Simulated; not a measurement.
# AlN+ (quartet): trial inputs and their diagnosis

2 inputs are run for AlN+ (quartet) as typed; the log has to tell whether the result can be used and what must change.

The runs use an electronic-structure code, Gaussian basis; the settings change from run to run.

23 further runs of the same task are left out: 8 that didn't finish, 15 set aside as unsound or not needed.

## 1. The geometry

The geometry is a PBE0/def2-TZVP stationary point (not a proven minimum) of the parent state, kept for this charge and spin.

2 atoms, charge 1, spin multiplicity 4.

Atoms are counted from 1 here; the program's logs count them from 0.

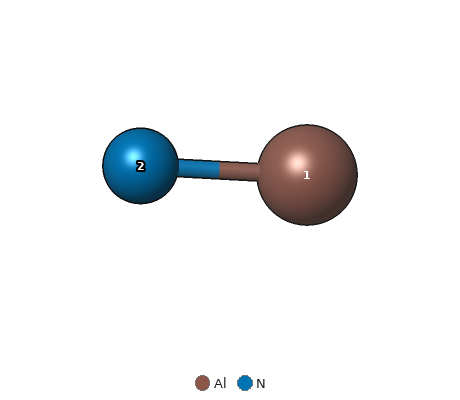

The geometry (aluminium brown, nitrogen blue); atoms are numbered from 1 in the order of the file.

## 2. Input 1

The input, in.yaml:

```yaml
crystal:
  periodic: [false, false, false]
  atoms:
    - {symbol: Al, position_ang: [0.000000, 0.000000, 0.000000]}
    - {symbol: N, position_ang: [0.000000, 0.000000, 1.789283]}
basis:
  gaussian: {orbitals: 6-31G}
total_charge: 1
correlation: {active_space: {window: {electrons: 5, orbitals: 5}}}
accuracy: high
magnetization: {spin_polarized: true, initial_magnetization: 3}
```

On the command line:

```
> dft run in.yaml --threads 1 --pin off --events-out ev --progress --plain --max-ram 2393MiB
```

Standard output:

```text
Error: invalid value for `correlation.active_space`: it starts from restricted Hartree–Fock orbitals; set hamiltonian.xc: hf without magnetization.spin_polarized
```

It took 0.03 s on 1 thread of Intel Xeon Platinum 8259CL at 2.50GHz, shared host.

**Diagnosis.** The run was refused. An active space is asked on unrestricted orbitals. To mend it, drop spin_polarized: true.

## 3. Input 2

The input, in.yaml:

```yaml
crystal:
  periodic: [false, false, false]
  atoms:
    - {symbol: Al, position_ang: [0.000000, 0.000000, 0.000000]}
    - {symbol: N, position_ang: [0.000000, 0.000000, 1.789283]}
basis:
  gaussian: {orbitals: 6-31G}
total_charge: 1
magnetization: {spin_polarized: false, initial_magnetization: 3}
correlation: {active_space: {window: {electrons: 2, orbitals: 200}}}
scf: {lower_state_search: off}
```

The command is unchanged.

Standard output:

```text
Functional definition: HF
  name "HF"
  cite "Fock, Z. Phys. 61, 126 (1930) doi:10.1007/BF01340294"
  parent pbe
  exchange = exact_x
  correlation = 0
these checks for a lower state are left out or cut short: stability, starts, cluster_reference, orbital_swaps, neighbouring_geometries, increment
270 factors; integrals over basis functions are off by at most 1.1e-4 eV
mean field evaluation 1: about -8050.3564 eV, gradient 2.5e1 eV
mean field evaluation 2: about -8050.4330 eV, gradient 2.5e1 eV
mean field evaluation 4: about -8052.9531 eV, gradient 5.0e0 eV
mean field evaluation 8: about -8053.2035 eV, gradient 5.8e-1 eV
mean field evaluation 16: about -8053.2202 eV, gradient 1.4e-1 eV
mean field evaluation 32: about -8053.2907 eV, gradient 7.8e-6 eV
mean field -8053.29065055 eV, -295.9529726913 hartree, gradient 7.8e-6 eV, S^2 3.750000; 0 other end points of the search recorded, 0 dependent functions left out
reference -8053.29065055 eV, -295.9529726913 hartree; 11, 8 occupied and 11, 14 virtual orbitals, 270 factors
Error: 2 electrons in 200 orbitals form no window around the highest filled level of the reference
```

Wall time 0.18 s (1 thread of Intel Xeon Platinum 8259CL at 2.50GHz, shared host).

What is wrong: The run stopped with an error. The active window can't be built from these electrons and orbitals. Fix: choose counts that fit the spin, the electrons and the basis.

## 4. How the runs ended

| input | level | ended | cause | time |
| --- | --- | --- | --- | --- |
| 1 | CASSCF(5,5)/6-31G | refused | an active space is asked on unrestricted orbitals | 0.03 s |
| 2 | CASSCF(2,200)/6-31G | stopped by an error | the active window can't be built from these electrons and orbitals | 0.18 s |

1 refused, 1 stopped by an error.
